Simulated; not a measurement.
**Sr2CuSeO2 (P4/mmm): convergence test of the k-point mesh, by script**

How fine a k-point mesh does Sr2CuSeO2 (P4/mmm) need? Aim: a convergence test of the k-point mesh, for Sr2CuSeO2 (P4/mmm), run from a script.

Computed with the Python package of the program. Level of theory: DFT r2SCAN, plane waves, norm-conserving potentials.

### 1 The structure

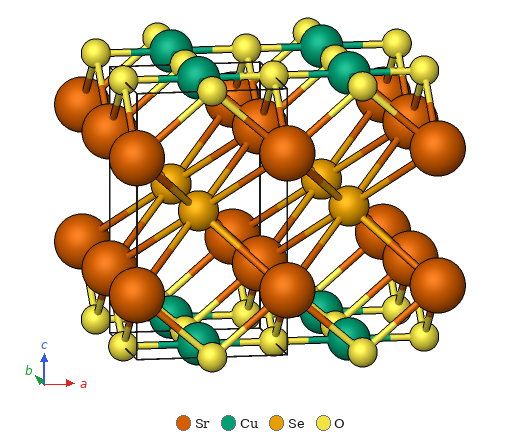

The structure that the script starts from, seen slightly off an axis (strontium orange, copper teal, selenium amber, oxygen yellow). 2×2×1 cells are drawn. Atoms on cell faces are repeated.

No structure file is read: the coordinates are typed or built in the script.

### 2 The code

The input, kconv.py:

```python
import dft as az
import matplotlib.pyplot as plt


def main() -> None:
    lattice = az.Lattice.of(
        (3.951388, 0.0, 0.0),
        (0.0, 3.951388, 0.0),
        (0.0, 0.0, 6.986685),
    )
    sites = [
        ("Sr", (0.0, 0.0, 0.242525)),
        ("Sr", (0.0, 0.0, 0.757475)),
        ("Cu", (0.5, 0.5, 0.0)),
        ("Se", (0.5, 0.5, 0.5)),
        ("O", (0.0, 0.5, 0.0)),
        ("O", (0.5, 0.0, 0.0)),
    ]
    crystal = az.Crystal(lattice=lattice)
    for symbol, position in sites:
        crystal = crystal.atom(symbol, position)

    calculation = (
        crystal.calculation()
        .functional("r2scan")
        .pseudopotentials("nc")
        .occupations("gaussian")
        .forces()
        .stress()
    )

    rows = []
    for value in [(2, 2, 1), (3, 3, 2), (4, 4, 2), (5, 5, 3), (6, 6, 3), (7, 7, 4)]:
        report = calculation.kpoints(*value).run(threads=1).report
        rows.append((value, report["free_energy_ev"] / len(report["lattice"]["sites"]), report["n_iterations"], sum(report["stress_gpa"][i][i] for i in range(3)) / 3, max(abs(f) for row in report["forces_ev_ang"] for f in row), report["n_kpoints"]))

    print("        mesh   F/atom (eV)    iterations       P (GPa)  max component (eV/A)      k-points")
    for row in rows:
        print(f"{str(row[0]):>12s}  {row[1]:12.5f}  {row[2]:12d}  {row[3]:12.3f}  {row[4]:20.4f}  {row[5]:12d}")

    for row in rows[:-1]:
        shift = 1000 * (row[1] - rows[-1][1])
        print(f"{row[0]}: {shift:+.2f} meV/atom" + ("  (within 5 meV)" if abs(shift) < 5 else ""))
    plt.figure(figsize=(4.5, 3))
    plt.plot([str(row[0]) for row in rows], [1000 * (row[1] - rows[-1][1]) for row in rows], "o-")
    plt.xlabel("mesh")
    plt.ylabel("F - F(last) (meV/atom)")
    plt.tight_layout()
    plt.savefig("kconv.png", dpi=100)


if __name__ == "__main__":
    main()
```

### 3 The input behind the calls

The engine receives this input (first run):

```yaml
crystal:
  lattice:
    - [3.951388, 0.0, 0.0]
    - [0.0, 3.951388, 0.0]
    - [0.0, 0.0, 6.986685]
  atoms:
    - { symbol: Sr, position: [0.0, 0.0, 0.242525] }
    - { symbol: Sr, position: [0.0, 0.0, 0.757475] }
    - { symbol: Cu, position: [0.5, 0.5, 0.0] }
    - { symbol: Se, position: [0.5, 0.5, 0.5] }
    - { symbol: O, position: [0.0, 0.5, 0.0] }
    - { symbol: O, position: [0.5, 0.0, 0.0] }
kpoints:
  mp_grid:
    grid: [2, 2, 1]
hamiltonian:
  xc: r2scan
  pseudopotentials:
    kind: nc
scf:
  occupations:
    method: gaussian
output:
  forces: true
  stress: true
```

### 4 Running it

Launch:

```sh
python kconv.py
```

The log of the run:

```text
DeckWarning: basis.ecutwfc = 1450 eV, auto-derived from the records' recommended cutoffs: set by Cu (normal level)
        mesh   F/atom (eV)    iterations       P (GPa)  max component (eV/A)      k-points
   (2, 2, 1)   -2036.83248            19        -2.541                0.5388             3
   (3, 3, 2)   -2036.87917            15        -2.191                0.2983             6
   (4, 4, 2)   -2036.86686            11        -2.230                0.1129            12
   (5, 5, 3)   -2036.86606            12        -2.299                0.1838            12
   (6, 6, 3)   -2036.86209            11        -2.268                0.1682            20
   (7, 7, 4)   -2036.86297            14        -2.278                0.1925            30
(2, 2, 1): +30.49 meV/atom
(3, 3, 2): -16.20 meV/atom
(4, 4, 2): -3.89 meV/atom  (within 5 meV)
(5, 5, 3): -3.09 meV/atom  (within 5 meV)
(6, 6, 3): +0.88 meV/atom  (within 5 meV)
```

(Warnings from the package without file and line.)

Run time: 6.3 min. Hardware: 1 thread of Arm Neoverse V1, shared host; peak memory 1.8 GiB.

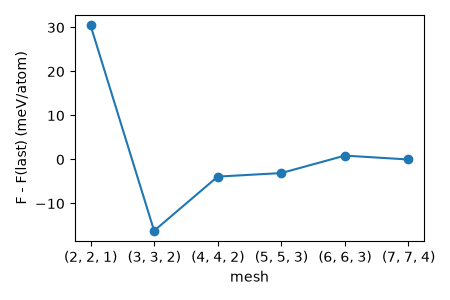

The script's own figure, kconv.png.

### 5 Inputs of later runs

The engine's inputs for some of the other runs:

Run 3, against run 1:

```diff
@@ -15 +15 @@
-    grid: [2, 2, 1]
+    grid: [4, 4, 2]
```

Run 4, against run 1:

```diff
@@ -15 +15 @@
-    grid: [2, 2, 1]
+    grid: [5, 5, 3]
```

Run 5, against run 1:

```diff
@@ -15 +15 @@
-    grid: [2, 2, 1]
+    grid: [6, 6, 3]
```

### 6 The runs side by side

The 6 runs, in the order started:

| run | k mesh | energy from run 6 (meV/atom) | pressure (GPa) | SCF cycles | CPU time (s) |
| --- | --- | --- | --- | --- | --- |
| 1 | [2, 2, 1] | 30.49 | -2.54 | 19 | 30 |
| 2 | [3, 3, 2] | -16.20 | -2.19 | 15 | 38 |
| 3 | [4, 4, 2] | -3.89 | -2.23 | 11 | 53 |
| 4 | [5, 5, 3] | -3.09 | -2.30 | 12 | 55 |
| 5 | [6, 6, 3] | 0.88 | -2.27 | 11 | 84 |
| 6 | [7, 7, 4] | 0.00 | -2.28 | 14 | 120 |

Energies are free energies F = E - TS of the smeared occupations. 

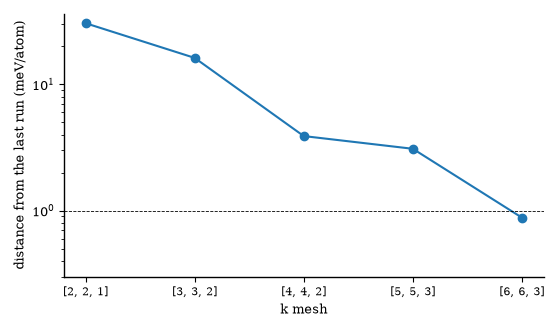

How far each run lies from the last one; the dashed line marks 1 meV/atom.

### 7 Summary of results

| quantity | value |
| --- | --- |
| runs compared | 6 |
| last run but one, from the last | +0.88 meV/atom |
| within 5 meV/atom of the last run from | [4, 4, 2] |

**Reading.** From 4×4×2 on it stays within 5 meV an atom of the value at 7×7×4; the first row (2×2×1) is off by 30.5 meV and the last but one by 0.88 meV. This holds for F at a smearing of 0.1 eV; a narrower one needs a denser mesh. It goes up and down, since the sum over k-points isn't variational. The pressure moves from -2.54 to -2.28 GPa. The last run costs about 4.1 times the first. The cell holds an odd number of electrons and is run without spin, so a magnetic state may lie lower. Such functionals run on norm-conserving files made under PBE, which can move pressures by some GPa. Pressure is positive in compression. Without a Hubbard U or exact exchange, semilocal functionals often make such 3d compounds metallic or too weakly gapped. The structure comes from a database of computed cells and needn't be a stable or known phase. Shifts are counted from the finest mesh, which is itself no proven limit.
